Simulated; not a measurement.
# Geometry relaxation of HfMg3B2

- system: HfMg3B2 (P6/mmm, 6 atoms in the cell)
- method: DFT r2SCAN, scalar-relativistic, plane waves, PAW, no spin polarisation

The structure was made by swapping elements on the sites of another compound; it need not be a known phase. It belongs to a series of runs on one base structure; here: Co -> Mg on all its sites, cell and atoms relaxed. Figures and captions count atoms from 1; the log counts them from 0 in places.

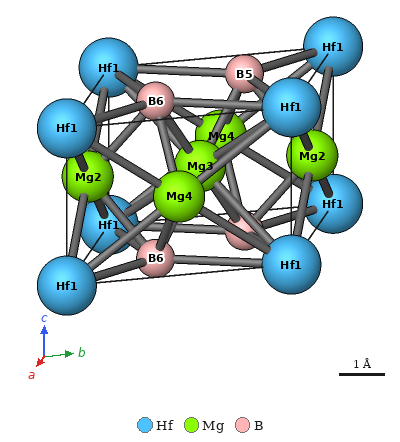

Figure 1. The input geometry (ball-and-stick view of the cell of the calculation, seen slightly off an axis; atoms are numbered from 1 in the order of the input). An atom can appear more than once, as a periodic image.

### Input
```yaml
crystal:
  lattice:
    - [5.3680911392, 0.0, 0.0]
    - [-2.6840455696, 4.6489032964, 0.0]
    - [0.0, 0.0, 3.6591882888]
  atoms:
    - { symbol: Hf, position: [0.0, 0.0, 0.0] }
    - { symbol: Mg, position: [0.5, 0.0, 0.5] }
    - { symbol: Mg, position: [0.5, 0.5, 0.5] }
    - { symbol: Mg, position: [0.0, 0.5, 0.5] }
    - { symbol: B, position: [0.3333333333, 0.6666666667, 0.0] }
    - { symbol: B, position: [0.6666666667, 0.3333333333, 0.0] }
basis:
  ecutwfc: 500
kpoints:
  mp_grid: { grid: [12, 12, 10] }
hamiltonian:
  xc: r2scan
scf:
  occupations: { method: gaussian, width: 0.1 }
output:
  forces: true
  stress: true
  eigenvalues: true
relax:
  adjacent_minimum: "off"
  f_tol: 0.01
  max_steps: 60
  cell: { stress_tol: 0.1 }
```

Launched with:
```bash
dft run input.yaml --threads 1 --pin off --max-ram 2560MiB --backend cpu --events-out ev --progress --plain --runs-dir out
```

### Log
```
Engine: dft, aarch64-unknown-linux-gnu
Pseudopotentials: kind: paw
Pseudopotential: Hf, paw, valence charge 26, recommended cutoff 500 eV (meta_gga), Hf.paw
Pseudopotential: Mg, paw, valence charge 10, recommended cutoff 500 eV (meta_gga), Mg.paw
Pseudopotential: B, paw, valence charge 3, recommended cutoff 500 eV (meta_gga), B.paw
Functional definition: r2SCAN
  parameter k0 = 0.174
  parameter k1 = 0.065
  parameter a1 = 4.9479
  exchange = r2scan_x(k0 = k0, k1 = k1, a1 = a1)
  correlation = r2scan_c
Crystal: 6 atoms, lattice volume = 91.318 Å³
Basis set: ecut = 500 eV, 2341 PW (Γ), exchange–correlation on 160×160×108 points (64 copies of the dense FFT grid, shifted against one another)
Bands: 38, of which v1, the nominal top of the filled ones, is band 31 counted from 1 (30 counted from 0)
Symmetry: 24 space group operations
Space group: P6/mmm (ITA 191), of the structure as read, at distance tolerance 4.5e-5 Å
k-points: 114 of 1440
Non-local potential: Hf, projectors of the file, l = 0: 3, l = 1: 2, l = 2: 2, l = 3: 3
Non-local potential: Mg, projectors of the file, l = 0: 3, l = 1: 2, l = 2: 1
Non-local potential: B, projectors of the file, l = 0: 2, l = 1: 2, l = 2: 1
PAW form: soft (Blöchl's): semilocal exchange-correlation on the pseudo side does not see the compensation charge
PAW frozen core: Hf, regenerated for the run's functional (the file was generated under x = pbe(κ = 0.804, μ = 0.2195149727645171), c = pbe(β = 0.06672455060314922))
PAW frozen core: Mg, regenerated for the run's functional (the file was generated under x = pbe(κ = 0.804, μ = 0.2195149727645171), c = pbe(β = 0.06672455060314922))
PAW frozen core: B, regenerated for the run's functional (the file was generated under x = pbe(κ = 0.804, μ = 0.2195149727645171), c = pbe(β = 0.06672455060314922))
PAW one-centre angular grid: Hf, 974 points (default); XC on 160 Gauss nodes
PAW one-centre angular grid: Mg, 302 points (default); XC on 224 Gauss nodes
PAW one-centre angular grid: B, 302 points (default); XC on 160 Gauss nodes
Initial density: superposition of atomic densities (neutral atoms: chi_scale 0, normalization atom), corrected by the library's trained network
Initial wavefunctions: pseudopotential atomic-orbital guess
Functional: x = r2scan, c = r2scan; τ floored in thin density (d = 2e-4 eV/Å³)
SCF iter   1: F=—  HF=-21822.134543 eV  |F-HF|=—  |Δ(HF+E_count)|=         —  Δρ=8.07e-3  dr2=3.35e-2  dr2_τ=1.11e-1  ethr=1.77e-3  ⟨swp⟩=5.7  Hψ=16897  notcnv=0
preconditioner: auto → Kerker (q_TF=auto, 2.558 Å⁻¹)  [metal: Δε(μ)=0.020 eV  Ē_g=10.993 eV  σ=0.100 eV  W_gap=0.11  n_scr=26 (ndim 8)  ℏωp=21.3 eV  f_vac=0.000  D(μ)=2.79/eV (n_scr^D=26)]
SCF iter   2: F=—  HF=-21822.182066 eV  |F-HF|=—  |Δ(HF+E_count)|=   4.75e-2  Δρ=3.35e-3  dr2=6.13e-3  dr2_τ=1.17e-3  ethr=5.41e-5  ⟨swp⟩=2.0  Hψ=9388  notcnv=0  defer=188
SCF iter   3: F=—  HF=-21822.181177 eV  |F-HF|=—  |Δ(HF+E_count)|=   8.89e-4  Δρ=2.06e-3  dr2=2.27e-3  dr2_τ=1.48e-4  ethr=9.89e-6  ⟨swp⟩=3.0  Hψ=8450  notcnv=0  defer=188
SCF iter   4: F=—  HF=-21822.181770 eV  |F-HF|=—  |Δ(HF+E_count)|=   5.92e-4  Δρ=1.09e-3  dr2=7.27e-4  dr2_τ=3.22e-5  ethr=3.66e-6  ⟨swp⟩=2.4  Hψ=7287  notcnv=0  defer=188
SCF iter   5: F=—  HF=-21822.181968 eV  |F-HF|=—  |Δ(HF+E_count)|=   1.98e-4  Δρ=2.55e-4  dr2=5.47e-5  dr2_τ=1.17e-6  ethr=1.17e-6  ⟨swp⟩=2.2  Hψ=5737  notcnv=0  defer=188
SCF iter   6: F=—  HF=-21822.181979 eV  |F-HF|=—  |Δ(HF+E_count)|=   1.18e-5  Δρ=3.11e-5  dr2=1.39e-6  dr2_τ=3.90e-8  ethr=8.82e-8  ⟨swp⟩=2.0  Hψ=6025  notcnv=0  defer=188
SCF iter   7: F=-21822.181979 eV  HF=-21822.181979 eV  |F-HF|=2.05e-8  |Δ(HF+E_count)|=   1.06e-7  Δρ=5.52e-6  dr2=3.39e-8  dr2_τ=1.11e-8  ethr=1.61e-10  ⟨swp⟩=7.6  Hψ=20136  notcnv=0
SCF 1 converged in 7 iterations: F = -21822.181979 eV  dr2 = 3.39e-8
  greatest PAW one-centre occupation: 1.000 electrons in one spin orbital (limit 2), on the Mg atom at site 1 (counted from 0), in its partial waves of l = 0
relax step   1: F+E_penalty+E_count = -21822.18197927 eV  Δ(F+E_penalty+E_count) = +0.000e0 eV  max|allowed force component| = 1.480e-16 eV/Å  Δτ_max = 0.0000 Å  P = -0.156 GPa  Ω = 91.318 Å³  (7 SCF iters, dr2 threshold 1.00e-7 eV, accepted)
Crystal: 6 atoms, lattice volume = 91.178 Å³
Initial density: handed on by an earlier stage of this run
Initial wavefunctions: those handed on with the density
iter 1 solved again at ethr=5.70e-8 eV; its pass at ethr=3.10e-3 eV (dr2=3.53e-5 eV) is discarded
SCF iter   1: F=—  HF=-21822.182023 eV  |F-HF|=—  |Δ(HF+E_count)|=         —  Δρ=1.41e-4  dr2=3.44e-5  dr2_τ=6.06e-5  ethr=5.70e-8  ⟨swp⟩=3.0  Hψ=18134  notcnv=0
preconditioner: auto → Kerker (q_TF=auto, 2.558 Å⁻¹)  [metal: Δε(μ)=0.013 eV  Ē_g=10.790 eV  σ=0.100 eV  W_gap=0.08  n_scr=26 (ndim 8)  ℏωp=21.3 eV  f_vac=0.000  D(μ)=2.82/eV (n_scr^D=26)]
SCF iter   2: F=—  HF=-21822.182121 eV  |F-HF|=—  |Δ(HF+E_count)|=   9.79e-5  Δρ=7.78e-5  dr2=1.21e-5  dr2_τ=2.05e-7  ethr=5.55e-8  ⟨swp⟩=2.0  Hψ=7538  notcnv=0
SCF iter   3: F=—  HF=-21822.182120 eV  |F-HF|=—  |Δ(HF+E_count)|=   1.55e-6  Δρ=2.20e-5  dr2=9.71e-7  dr2_τ=1.44e-7  ethr=1.95e-8  ⟨swp⟩=2.0  Hψ=5224  notcnv=0
SCF iter   4: F=—  HF=-21822.182120 eV  |F-HF|=—  |Δ(HF+E_count)|=   1.48e-7  Δρ=1.20e-5  dr2=2.47e-7  dr2_τ=2.62e-9  ethr=3.44e-10  ⟨swp⟩=5.3  Hψ=14424  notcnv=0
SCF iter   5: F=-21822.182120 eV  HF=-21822.182120 eV  |F-HF|=9.95e-8  |Δ(HF+E_count)|=   1.54e-8  Δρ=6.60e-6  dr2=4.55e-8  dr2_τ=8.74e-9  ethr=3.44e-10  ⟨swp⟩=4.3  Hψ=14204  notcnv=0
SCF 2 converged in 5 iterations: F = -21822.182120 eV  dr2 = 4.55e-8
  greatest PAW one-centre occupation: 1.000 electrons in one spin orbital (limit 2), on the Mg atom at site 2 (counted from 0), in its partial waves of l = 0
relax step   2: F+E_penalty+E_count = -21822.18211953 eV  Δ(F+E_penalty+E_count) = -1.403e-4 eV  max|allowed force component| = 1.480e-16 eV/Å  Δτ_max = 0.0000 Å  P = +0.006 GPa  Ω = 91.178 Å³  energy of the carried Pulay correction = +2.748e-5 eV  (5 SCF iters, dr2 threshold 2.13e-7 eV, accepted)
Initial wavefunctions: pseudopotential atomic-orbital guess (no wavefunctions were taken with the density)
iter 1 solved again at ethr=1.97e-8 eV; its pass at ethr=3.10e-3 eV (dr2=1.22e-5 eV) is discarded
SCF iter   1: F=—  HF=-21822.182093 eV  |F-HF|=—  |Δ(HF+E_count)|=         —  Δρ=6.74e-6  dr2=4.56e-8  dr2_τ=9.88e-9  ethr=1.97e-8  ⟨swp⟩=3.7  Hψ=28970  notcnv=0
preconditioner: auto → Kerker (q_TF=auto, 2.558 Å⁻¹)  [metal: Δε(μ)=0.012 eV  Ē_g=10.790 eV  σ=0.100 eV  W_gap=0.07  n_scr=26 (ndim 8)  ℏωp=21.3 eV  f_vac=0.000  D(μ)=2.82/eV (n_scr^D=26)]
SCF iter   2: F=—  HF=-21822.182091 eV  |F-HF|=—  |Δ(HF+E_count)|=   1.62e-6  Δρ=4.02e-6  dr2=2.19e-8  dr2_τ=1.93e-9  ethr=7.36e-11  ⟨swp⟩=2.6  Hψ=7957  notcnv=0
SCF iter   3: F=—  HF=-21822.182091 eV  |F-HF|=—  |Δ(HF+E_count)|=   2.71e-9  Δρ=3.06e-6  dr2=1.17e-8  dr2_τ=2.56e-10  ethr=3.53e-11  ⟨swp⟩=2.0  Hψ=5960  notcnv=0
SCF iter   4: F=-21822.182091 eV  HF=-21822.182091 eV  |F-HF|=1.09e-11  |Δ(HF+E_count)|=   1.58e-9  Δρ=3.63e-7  dr2=1.29e-10  dr2_τ=2.75e-11  ethr=1.00e-12  ⟨swp⟩=4.1  Hψ=19623  notcnv=0
SCF 3 converged in 4 iterations: F = -21822.182091 eV  dr2 = 1.29e-10
  greatest PAW one-centre occupation: 1.000 electrons in one spin orbital (limit 2), on the Mg atom at site 3 (counted from 0), in its partial waves of l = 0
relax step   3: F+E_penalty+E_count = -21822.18209146 eV  Δ(F+E_penalty+E_count) = +2.807e-5 eV  max|allowed force component| = 1.480e-16 eV/Å  Δτ_max = 0.0000 Å  P = +0.006 GPa  Ω = 91.178 Å³  stress off target by 1.69e-2 GPa  SCF on the basis re-selected at this cell (its energy is not comparable with the rows above)  (4 SCF iters)
```

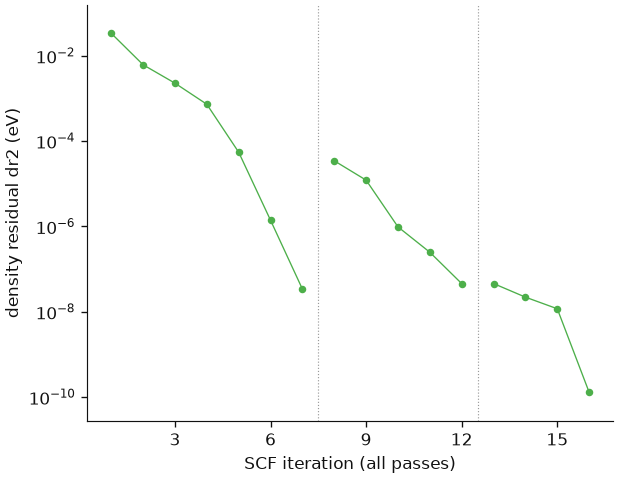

Figure 2. Convergence of the self-consistent field: density residual dr2 against the SCF iteration. The dotted lines part the SCF passes of the relaxation: geometry steps, rejected trials and re-solves on a re-selected basis. The passes take 7, 5 and 4 iterations.

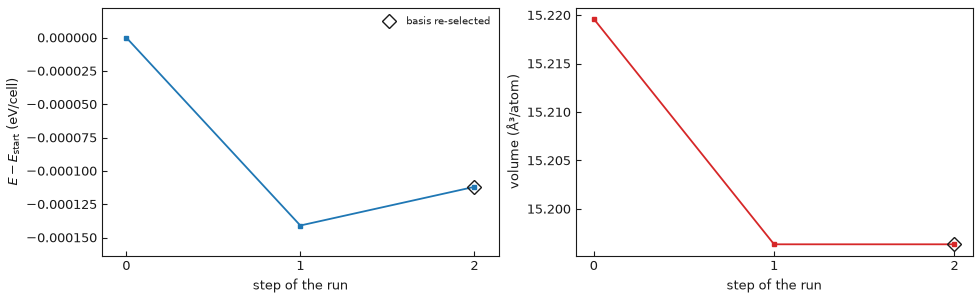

Figure 3. Progress of the relaxation, step by step (the first geometry is step 0 here and step 1 in the log). No atom moves by more than 0.005 Å relative to the cell. The volume changes by −0.2 %, with a = b stay at 5.368 Å, c 3.659 → 3.654 Å (−0.1 %). The space group stays P6/mmm (No. 191). After 1 geometry step the energy has fallen by 0.1 meV per cell of the calculation. All forces vanish by symmetry, so only the cell relaxes. The pressure goes from −0.16 to 0.01 GPa. A last SCF at the same geometry on a re-selected plane-wave basis shifts the energy by +0.0 meV per cell of the calculation. (Atoms are counted from 1 in the order of the input.)

```
basis re-selected at this cell: Δ(F+E_penalty+E_count) = +2.807e-5 eV, ΔP = +0.000 GPa vs the last step (what re-selecting the basis moved, of the pressure what is left beyond the Pulay correction that the steps carried, after the strain that the cell walked since its last selection, with what the two solves' SCF thresholds leave and, on support functions, any second-order correction that the steps lacked; it is no measure of the basis error at this ecutwfc). This SCF's stress stands 1.69e-2 GPa from its target on what of the cell is left free (relax.cell.stress_tol is 1.00e-1 GPa) and its largest allowed force component is 1.48e-16 eV/Å (relax.f_tol is 1.00e-2 eV/Å): within both
SCF converged after 4 iterations
Free energy (F): -21822.182091 eV
Harris-Foulkes:  -21822.182091 eV  (|F-HF|=1.09e-11)
Internal energy: -21822.167988 eV  (E = F + TS)
E sigma→0 (E₀):  -21822.175040 eV
Entropy (-TS):   -0.014104 eV (-2.351 meV/atom)
Fermi energy:    10.367720 eV
--- Per-component energies (eV) ---
  E_band       = -1143.742687
  E_kinetic    = 730.997609
  E_local      = -10754.153992  (includes V_loc(G=0)·N_el)
  E_nonlocal   = -938.371075
  E_hartree    = 4489.589425
  E_xc         = -422.881220
  E_vxc        = -487.109738  (∫ρ·V_xc dr)
  E_paw        = -7993.982248  (= ΣΔE_a)
  E_vpaw       = 1300.062318  (= ΣTr[D̂ρ^β])
  E_aug_tail   = -0.000007  (compensation charges beyond the density's cutoff)
  E_vtau       = 25.652839  (kinetic-family band-sum trace: ∫τ·v_τ [+ j·A + Jᵃ·Aᵃ] dr)
  E_ewald      = -6933.572494
  E_core_change = 0.206013  (= ΣΔE_core)
  E_smearing   = -0.014104  (= −TS)
  E_closure    = -0.000000  (closes the sum)
  Σ components = -21822.182091   (vs F -21822.182091, Δ=0.00e0)
--- Forces (eV/Å), atoms counted from 1 ---
  atom   1  Hf     0.00000000     0.00000000     0.00000000
  atom   2  Mg    -0.00000000     0.00000000     0.00000000
  atom   3  Mg     0.00000000    -0.00000000     0.00000000
  atom   4  Mg     0.00000000    -0.00000000     0.00000000
  atom   5  B      0.00000000     0.00000000     0.00000000
  atom   6  B      0.00000000    -0.00000000     0.00000000
  max |Σ_I F_I| component: 1.85e-17 eV/Å
--- Stress (GPa, compression-positive) ---
        0.000848       0.000000       0.000000
        0.000000       0.000848       0.000000
        0.000000       0.000000       0.016878
  P = ⅓ Tr σ = 0.0062 GPa (0.062 kbar)
--- Band table (eV; the first three rows and the last of 114) ---
  k-point 0: bands = ["-67.0769", "-67.0610", "-67.0610", "-53.9698", "-32.2882", "-32.2281", "-32.2281", "-32.1542", "-32.1475", "-32.1350", "-32.1350", "-32.1276", "-32.1276", "-21.9186", "-21.9186", "-21.7763", "-2.4328", "-2.4300", "-2.4202", "-2.4202", "-2.4067", "-2.4067", "-2.3881", "0.4533", "4.5598", "6.9295", "6.9295", "8.1008", "9.1617", "9.1617", "9.8578", "11.5070", "12.6762", "12.6762", "12.9600", "14.7760", "14.7760", "15.1020"]
  k-point 1: bands = ["-67.0769", "-67.0609", "-67.0609", "-53.9695", "-32.2881", "-32.2281", "-32.2281", "-32.1542", "-32.1480", "-32.1350", "-32.1350", "-32.1280", "-32.1280", "-21.9177", "-21.9177", "-21.7861", "-2.4327", "-2.4300", "-2.4205", "-2.4205", "-2.4059", "-2.4059", "-2.3895", "0.5590", "4.6376", "7.0069", "7.0069", "8.0180", "9.1865", "9.1865", "9.5030", "11.0897", "12.4506", "12.4506", "13.2238", "14.7962", "14.7962", "15.6900"]
  k-point 2: bands = ["-67.0769", "-67.0609", "-67.0609", "-53.9688", "-32.2879", "-32.2279", "-32.2279", "-32.1541", "-32.1493", "-32.1349", "-32.1349", "-32.1292", "-32.1292", "-21.9154", "-21.9154", "-21.8116", "-2.4326", "-2.4299", "-2.4212", "-2.4212", "-2.4038", "-2.4038", "-2.3928", "0.8680", "4.8664", "7.2244", "7.2244", "7.2579", "9.2530", "9.2530", "9.5956", "10.1625", "11.9668", "11.9668", "13.5619", "14.8492", "14.8492", "16.4566"]
  k-point 113: bands = ["-67.0688", "-67.0688", "-67.0608", "-53.9669", "-32.2280", "-32.2280", "-32.2092", "-32.1740", "-32.1740", "-32.1533", "-32.1426", "-32.1426", "-32.1321", "-21.9101", "-21.9101", "-21.8771", "-2.4309", "-2.4305", "-2.4230", "-2.4230", "-2.4008", "-2.3986", "-2.3986", "3.7168", "3.7168", "5.7911", "5.7911", "6.7946", "8.8275", "10.1796", "10.1796", "10.5964", "10.5964", "13.5635", "13.5635", "13.5908", "14.2566", "15.0121"]
--- Relaxed structure (2 steps of the walk, 2 accepted, 1 SCFs on fresh bases) ---
  F+E_penalty+E_count = -21822.18209146 eV   max|allowed force component| = 1.480e-16 eV/Å   (the final SCF, on the basis selected at the relaxed cell)
  cell:  # Å, volume = 91.1780 Å³
    - [5.367732402755738, 0.0, 0.0]
    - [-2.683866201377869, 4.648592621503353, 0.0]
    - [0.0, 0.0, 3.654079013047267]
  atoms:
    - { symbol: Hf, position: [2.0938423023054236e-35, -1.1939209636663406e-35, 0.0] }
    - { symbol: Mg, position: [0.49999999999999994, 1.4384589923690656e-37, 0.49999999999999994] }
    - { symbol: Mg, position: [0.49999999999999994, 0.49999999999999994, 0.49999999999999994] }
    - { symbol: Mg, position: [0.0, 0.49999999999999994, 0.49999999999999994] }
    - { symbol: B, position: [0.33333333333333326, 0.6666666666666666, 0.0] }
    - { symbol: B, position: [0.6666666666666666, 0.33333333333333326, 0.0] }
```

### Trajectory as extended XYZ (Å, eV, eV/Å), 3 frames, from step=1 to step=3
```
6
Lattice="5.3681 0.0000 0.0000 -2.6840 4.6489 0.0000 0.0000 0.0000 3.6592" Properties=species:S:1:pos:R:3:forces:R:3 step=1 energy=-21822.18198 pressure_GPa=-0.16
Hf    0.0000    0.0000    0.0000    0.0000   0.0000   0.0000
Mg    2.6840    0.0000    1.8296    0.0000   0.0000   0.0000
Mg    1.3420    2.3245    1.8296    0.0000   0.0000   0.0000
Mg   -1.3420    2.3245    1.8296    0.0000   0.0000   0.0000
B     0.0000    3.0993    0.0000    0.0000   0.0000   0.0000
B     2.6840    1.5496    0.0000    0.0000   0.0000   0.0000
6
Lattice="5.3677 0.0000 0.0000 -2.6839 4.6486 0.0000 0.0000 0.0000 3.6541" Properties=species:S:1:pos:R:3:forces:R:3 step=2 energy=-21822.18212 pressure_GPa=0.01
Hf    0.0000    0.0000    0.0000    0.0000   0.0000   0.0000
Mg    2.6839    0.0000    1.8270    0.0000   0.0000   0.0000
Mg    1.3419    2.3243    1.8270    0.0000   0.0000   0.0000
Mg   -1.3419    2.3243    1.8270    0.0000   0.0000   0.0000
B     0.0000    3.0991    0.0000    0.0000   0.0000   0.0000
B     2.6839    1.5495    0.0000    0.0000   0.0000   0.0000
6
Lattice="5.3677 0.0000 0.0000 -2.6839 4.6486 0.0000 0.0000 0.0000 3.6541" Properties=species:S:1:pos:R:3:forces:R:3 step=3 energy=-21822.18209 pressure_GPa=0.01
Hf    0.0000    0.0000    0.0000    0.0000   0.0000   0.0000
Mg    2.6839    0.0000    1.8270    0.0000   0.0000   0.0000
Mg    1.3419    2.3243    1.8270    0.0000   0.0000   0.0000
Mg   -1.3419    2.3243    1.8270    0.0000   0.0000   0.0000
B     0.0000    3.0991    0.0000    0.0000   0.0000   0.0000
B     2.6839    1.5495    0.0000    0.0000   0.0000   0.0000
```

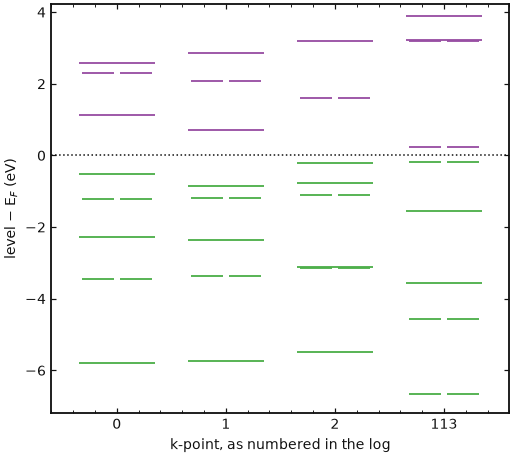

Figure 4. Kohn–Sham levels near the Fermi level (dotted) at the few k-points that the log prints; levels within 0.02 eV of each other stand side by side. The system is metallic on the full mesh.

### Summary

| quantity | value |
| --- | --- |
| outcome | converged |
| space group (tolerance 0.01 Å) | P6/mmm (191) |
| electrons treated | 62 |
| free energy | −21822.1821 eV |
| Fermi energy | 10.368 eV |
| gap on the k-point mesh | none (metallic) |
| pressure | 0.01 GPa |
| final volume | 91.18 Å³ |
| largest force (length of the vector) at the end | under 0.001 eV/Å |
| final cell | a = 5.368 Å, b = 5.368 Å, c = 3.654 Å, α = 90.00°, β = 90.00°, γ = 120.00° |
| hardware | 1 thread of Arm Neoverse V2, 24 GiB of memory available, shared host |
| wall time | 1.9 min |
| peak memory | 0.78 GiB |

### Remarks

Spin–orbit coupling is left out, which matters for Hf.
